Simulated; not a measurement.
**GaP2H5: a short trajectory**

What does GaP2H5 do in its first 60 fs with a Langevin thermostat, with the temperature set to 700 K?

Method: r2SCAN/6-31G* with rVV10 dispersion; program: unnamed code, Gaussian basis.

**1. The relaxed structure**

An earlier PBE0-D4/def2-TZVP relaxation fixed the geometry.

SMILES `P[PH][GaH2]`, 8 atoms, charge 0, spin multiplicity 1.

Atoms are counted from 1 here; the program's logs count them from 0.

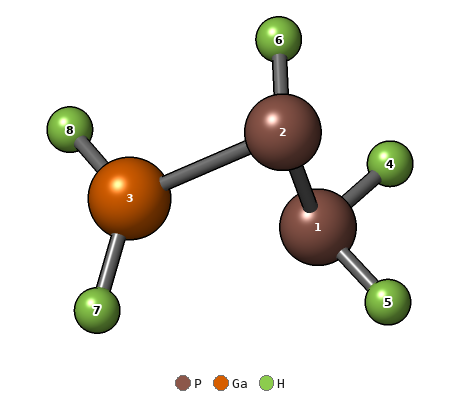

The structure; phosphorus brown, gallium orange, hydrogen green; atoms are numbered from 1 in the order of the file.

As a file:

```mol
GaH5P2
  3D, bonds by distance, orders not assigned

  8  7  0  0  0  0  0  0  0  0999 V2000
   -0.7295    0.2718   -0.9295 P   0  0
    0.4867    1.2856    0.6494 P   0  0
    0.9617   -1.0217    0.5148 Ga  0  0
   -2.0263    0.7721   -0.6902 H   0  0
   -0.4004    1.0412   -2.0659 H   0  0
   -0.5433    1.0674    1.6059 H   0  0
    2.0648   -1.4050   -0.5253 H   0  0
    0.1865   -2.0114    1.4409 H   0  0
  1  2  8  0
  2  3  8  0
  1  4  8  0
  1  5  8  0
  2  6  8  0
  3  7  8  0
  3  8  8  0
M  END
```

**2. Dynamics**

in.yaml reads:

```yaml
crystal:
  periodic: [false, false, false]
  atoms:
    - {symbol: P, position_ang: [-0.729543, 0.271759, -0.929538]}
    - {symbol: P, position_ang: [0.486656, 1.285627, 0.649359]}
    - {symbol: Ga, position_ang: [0.961684, -1.021702, 0.514780]}
    - {symbol: H, position_ang: [-2.026310, 0.772094, -0.690246]}
    - {symbol: H, position_ang: [-0.400388, 1.041232, -2.065874]}
    - {symbol: H, position_ang: [-0.543337, 1.067390, 1.605885]}
    - {symbol: H, position_ang: [2.064757, -1.405023, -0.525316]}
    - {symbol: H, position_ang: [0.186491, -2.011378, 1.440942]}
basis:
  gaussian: {orbitals: "6-31G*"}
hamiltonian: {xc: {name: r2SCAN}, dispersion: rvv10}
md: {timestep: 2 fs, n_steps: 30, ensemble: nvt_langevin, temperature: 700, initial_velocities: maxwell_boltzmann, friction: 0.01, seed: 571}
```

Run with:

```sh
$ dft run in.yaml --threads 2 --pin off --events-out ev --progress --plain --max-ram 4352MiB
```

What it wrote:

```text
Functional definition: r2SCAN+rVV10
  name "r2SCAN+rVV10"
  cite "Furness, Kaplan, Ning, Perdew & Sun, J. Phys. Chem. Lett. 11, 8208 (2020) doi:10.1021/acs.jpclett.0c02405"
  cite "Furness, Kaplan, Ning, Perdew & Sun, J. Phys. Chem. Lett. 11, 9248 (2020) doi:10.1021/acs.jpclett.0c03077"
  cite "Vydrov & Van Voorhis, J. Chem. Phys. 133, 244103 (2010) doi:10.1063/1.3521275"
  cite "Sabatini, Gorni & de Gironcoli, Phys. Rev. B 87, 041108(R) (2013) doi:10.1103/PhysRevB.87.041108"
  cite "Ning et al., Phys. Rev. B 106, 075422 (2022) doi:10.1103/PhysRevB.106.075422"
  parent "r2scan"
  parameter k0 = 0.174
  parameter k1 = 0.065
  parameter a1 = 4.9479
  exchange = r2scan_x(k0 = k0, k1 = k1, a1 = a1)
  correlation = r2scan_c + rvv10(11.95, 0.0093)
1040 factors; their error is unknown
mean field evaluation 1: about -71022.4294 eV, gradient 2.5e1 eV
mean field evaluation 2: about -71022.0449 eV, gradient 3.4e1 eV
mean field evaluation 4: about -71023.5399 eV, gradient 1.3e0 eV
mean field evaluation 8: about -71023.5431 eV, gradient 4.9e-2 eV
mean field evaluation 16: about -71023.5156 eV, gradient 2.2e-5 eV
mean field -71023.51564938 eV, -2610.0660586467 hartree, gradient 2.2e-5 eV, S^2 0.000000; 0 other end points of the search recorded, 0 dependent functions left out
the calculation of the forces begins
reference -71023.51566356 eV, -2610.0660591679 hartree; 33, 33 occupied and 50, 50 virtual orbitals, 1040 factors
md step     0: t =     0.00 fs  T =   612.5 K  F+E_penalty+E_count = -71023.51564938 eV  E_kin = 0.633374 eV  (26 SCF iters)
these checks for a lower state are left out or cut short: starts, cluster_reference, orbital_swaps, neighbouring_geometries, increment
1040 factors; their error is unknown
mean field -71023.47120521 eV, -2610.0644253536 hartree, gradient 1.2e-5 eV, S^2 0.000000; 0 other end points of the search recorded, 0 dependent functions left out
the calculation of the forces begins
reference -71023.47121938 eV, -2610.0644258745 hartree; 33, 33 occupied and 50, 50 virtual orbitals, 1040 factors
md step     1: t =     2.00 fs  T =   577.0 K  F+E_penalty+E_count = -71023.47120521 eV  E_kin = 0.596648 eV  (30 SCF iters)
these checks for a lower state are left out or cut short: starts, cluster_reference, orbital_swaps, neighbouring_geometries, increment
1040 factors; their error is unknown
mean field -71023.37864708 eV, -2610.0610239051 hartree, gradient 1.3e-5 eV, S^2 0.000000; 0 other end points of the search recorded, 0 dependent functions left out
the calculation of the forces begins
reference -71023.37866124 eV, -2610.0610244256 hartree; 33, 33 occupied and 50, 50 virtual orbitals, 1040 factors
md step     2: t =     4.00 fs  T =   461.1 K  F+E_penalty+E_count = -71023.37864708 eV  E_kin = 0.476854 eV  (29 SCF iters)
[... from here on, the SCF cycles and remarks between the steps are left out ...]
md step     3: t =     6.00 fs  T =   355.7 K  F+E_penalty+E_count = -71023.28379176 eV  E_kin = 0.367800 eV  (30 SCF iters)
md step     4: t =     8.00 fs  T =   275.4 K  F+E_penalty+E_count = -71023.17078537 eV  E_kin = 0.284752 eV  (29 SCF iters)
md step     5: t =    10.00 fs  T =   215.7 K  F+E_penalty+E_count = -71023.10294786 eV  E_kin = 0.223097 eV  (31 SCF iters)
md step     6: t =    12.00 fs  T =   182.5 K  F+E_penalty+E_count = -71023.08913671 eV  E_kin = 0.188703 eV  (32 SCF iters)
md step     7: t =    14.00 fs  T =   204.1 K  F+E_penalty+E_count = -71023.10513777 eV  E_kin = 0.211087 eV  (29 SCF iters)
md step     8: t =    16.00 fs  T =   307.7 K  F+E_penalty+E_count = -71023.14427187 eV  E_kin = 0.318183 eV  (30 SCF iters)
md step     9: t =    18.00 fs  T =   304.3 K  F+E_penalty+E_count = -71023.18048779 eV  E_kin = 0.314684 eV  (30 SCF iters)
md step    10: t =    20.00 fs  T =   326.0 K  F+E_penalty+E_count = -71023.17825514 eV  E_kin = 0.337159 eV  (31 SCF iters)
md step    11: t =    22.00 fs  T =   280.3 K  F+E_penalty+E_count = -71023.14744560 eV  E_kin = 0.289834 eV  (31 SCF iters)
md step    12: t =    24.00 fs  T =   335.1 K  F+E_penalty+E_count = -71023.14908651 eV  E_kin = 0.346517 eV  (30 SCF iters)
md step    13: t =    26.00 fs  T =   352.1 K  F+E_penalty+E_count = -71023.19582801 eV  E_kin = 0.364085 eV  (29 SCF iters)
md step    14: t =    28.00 fs  T =   445.3 K  F+E_penalty+E_count = -71023.25548533 eV  E_kin = 0.460512 eV  (30 SCF iters)
md step    15: t =    30.00 fs  T =   450.2 K  F+E_penalty+E_count = -71023.30368644 eV  E_kin = 0.465573 eV  (30 SCF iters)
md step    16: t =    32.00 fs  T =   373.0 K  F+E_penalty+E_count = -71023.35153582 eV  E_kin = 0.385670 eV  (29 SCF iters)
md step    17: t =    34.00 fs  T =   420.5 K  F+E_penalty+E_count = -71023.35739063 eV  E_kin = 0.434837 eV  (28 SCF iters)
md step    18: t =    36.00 fs  T =   331.1 K  F+E_penalty+E_count = -71023.30791887 eV  E_kin = 0.342386 eV  (30 SCF iters)
md step    19: t =    38.00 fs  T =   298.9 K  F+E_penalty+E_count = -71023.28507062 eV  E_kin = 0.309091 eV  (29 SCF iters)
md step    20: t =    40.00 fs  T =   242.6 K  F+E_penalty+E_count = -71023.28588065 eV  E_kin = 0.250845 eV  (30 SCF iters)
md step    21: t =    42.00 fs  T =   284.9 K  F+E_penalty+E_count = -71023.29249219 eV  E_kin = 0.294567 eV  (30 SCF iters)
md step    22: t =    44.00 fs  T =   342.7 K  F+E_penalty+E_count = -71023.28869672 eV  E_kin = 0.354345 eV  (29 SCF iters)
md step    23: t =    46.00 fs  T =   434.9 K  F+E_penalty+E_count = -71023.31436317 eV  E_kin = 0.449722 eV  (29 SCF iters)
md step    24: t =    48.00 fs  T =   504.8 K  F+E_penalty+E_count = -71023.33179721 eV  E_kin = 0.521988 eV  (30 SCF iters)
md step    25: t =    50.00 fs  T =   453.5 K  F+E_penalty+E_count = -71023.26974976 eV  E_kin = 0.468943 eV  (29 SCF iters)
md step    26: t =    52.00 fs  T =   352.4 K  F+E_penalty+E_count = -71023.13951236 eV  E_kin = 0.364399 eV  (30 SCF iters)
md step    27: t =    54.00 fs  T =   232.8 K  F+E_penalty+E_count = -71023.04962966 eV  E_kin = 0.240714 eV  (30 SCF iters)
md step    28: t =    56.00 fs  T =   291.0 K  F+E_penalty+E_count = -71023.08043906 eV  E_kin = 0.300940 eV  (30 SCF iters)
md step    29: t =    58.00 fs  T =   426.1 K  F+E_penalty+E_count = -71023.20562905 eV  E_kin = 0.440600 eV  (29 SCF iters)
these checks for a lower state are left out or cut short: starts, cluster_reference, orbital_swaps, neighbouring_geometries, increment
1040 factors; their error is unknown
mean field -71023.31283893 eV, -2610.0586055003 hartree, gradient 9.3e-6 eV, S^2 0.000000; 0 other end points of the search recorded, 0 dependent functions left out
the calculation of the forces begins
reference -71023.31285320 eV, -2610.0586060246 hartree; 33, 33 occupied and 50, 50 virtual orbitals, 1040 factors
1040 factors; their error is unknown
mean field evaluation 256: about -71023.3399 eV, gradient 2.7e-2 eV
mean field -71023.31283893 eV, -2610.0586055003 hartree, gradient 9.2e-6 eV, S^2 0.000000; 1 other end points of the search recorded, 0 dependent functions left out
the calculation of the forces begins
reference -71023.31285320 eV, -2610.0586060246 hartree; 33, 33 occupied and 50, 50 virtual orbitals, 1040 factors
md step    30: t =    60.00 fs  T =   513.8 K  F+E_penalty+E_count = -71023.31283893 eV  E_kin = 0.531274 eV  (27 SCF iters)
Total energy: -71023.31285320 eV, -2610.0586060246 hartree
Atom 0 at    -0.913785     0.195967    -0.794122 Å, force     0.085429    -0.993973     0.496698 eV/Å
Atom 1 at     0.413934     1.201079     0.700121 Å, force    -0.268415     1.051480     0.155078 eV/Å
Atom 2 at     0.967392    -0.988581     0.504858 Å, force     0.179871    -0.791900    -0.787181 eV/Å
Atom 3 at    -2.238411     0.602424    -0.474060 Å, force     0.242102     0.299301    -0.265728 eV/Å
Atom 4 at    -0.592964     0.770232    -2.024313 Å, force    -0.183928     0.494741    -0.248519 eV/Å
Atom 5 at    -0.531291     0.811740     1.677383 Å, force    -0.259428     0.203468     0.375182 eV/Å
Atom 6 at     1.857244    -1.077617    -0.793407 Å, force     0.098000    -0.290669     0.154953 eV/Å
Atom 7 at     0.368526    -2.145280     1.351779 Å, force     0.106369     0.027553     0.119518 eV/Å
Dipole moment:    -0.301222     0.118632    -0.042995 e Å
```

It took 2.5 min on 2 threads of Arm Neoverse V2, shared host.

**3. The trajectory**

Every 2 steps, with energies from the start:

```
time (fs)  T (K)  potential (meV)  Ga3–H8 (Å)
      0.0    612              0.0       1.561
      4.0    461            137.0       1.553
      8.0    275            344.9       1.530
     12.0    182            426.5       1.526
     16.0    308            371.4       1.557
     20.0    326            337.4       1.567
     24.0    335            366.6       1.560
     28.0    445            260.2       1.528
     32.0    373            164.1       1.549
     36.0    331            207.7       1.622
     40.0    243            229.8       1.576
     44.0    343            227.0       1.474
     48.0    505            183.9       1.516
     52.0    352            376.1       1.640
     56.0    291            435.2       1.666
     60.0    514            202.8       1.554
```

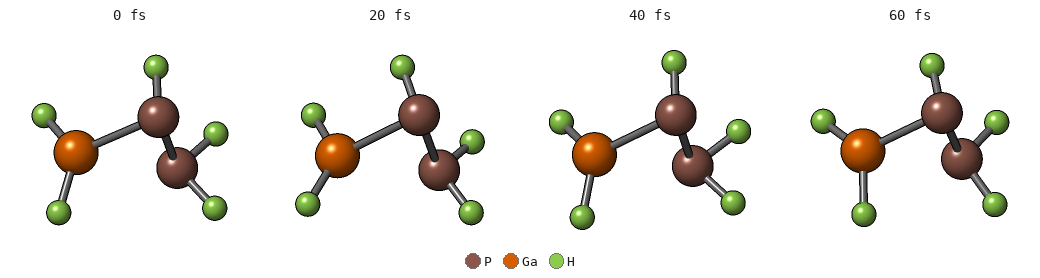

Four frames; sticks are those of the first frame.

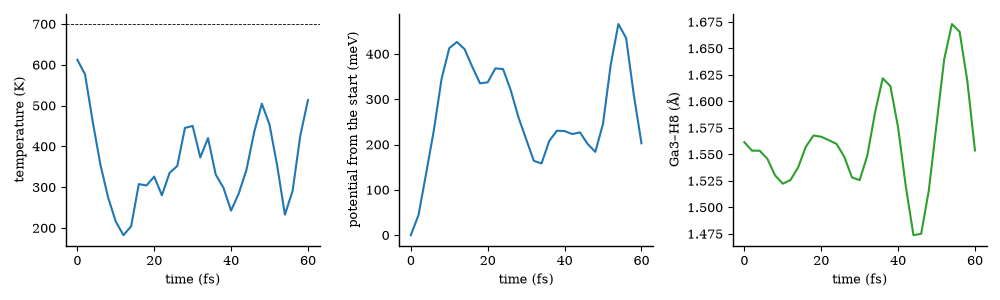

Temperature (the set value dashed), potential energy and the bond that swings most.

Positions (Å) and forces (eV/Å) at 60.0 fs:

```xyz
8

P    -0.914    0.196   -0.794    0.085   -0.994    0.497
P     0.414    1.201    0.700   -0.268    1.051    0.155
Ga    0.967   -0.989    0.505    0.180   -0.792   -0.787
H    -2.238    0.602   -0.474    0.242    0.299   -0.266
H    -0.593    0.770   -2.024   -0.184    0.495   -0.249
H    -0.531    0.812    1.677   -0.259    0.203    0.375
H     1.857   -1.078   -0.793    0.098   -0.291    0.155
H     0.369   -2.145    1.352    0.106    0.028    0.120
```

**4. What came out**

```
                         quantity                          value
                           length             30 steps of 2.0 fs
temperature, first and last frame                     612, 514 K
         temperature, second half  mean 372 K, from 233 to 514 K
           swing of the potential                        466 meV
                  range of Ga3–H8               1.474 to 1.673 Å
```

**Reading.** From 612 K at the start the temperature swings between 182 and 612 K: with 8 atoms there is no steady value. The first value differs from the one set because the log counts other degrees of freedom than the draw of velocities did. Ga3–H8 swings most, by 0.20 Å; no bond breaks. A run of 60 fs gives no averages.
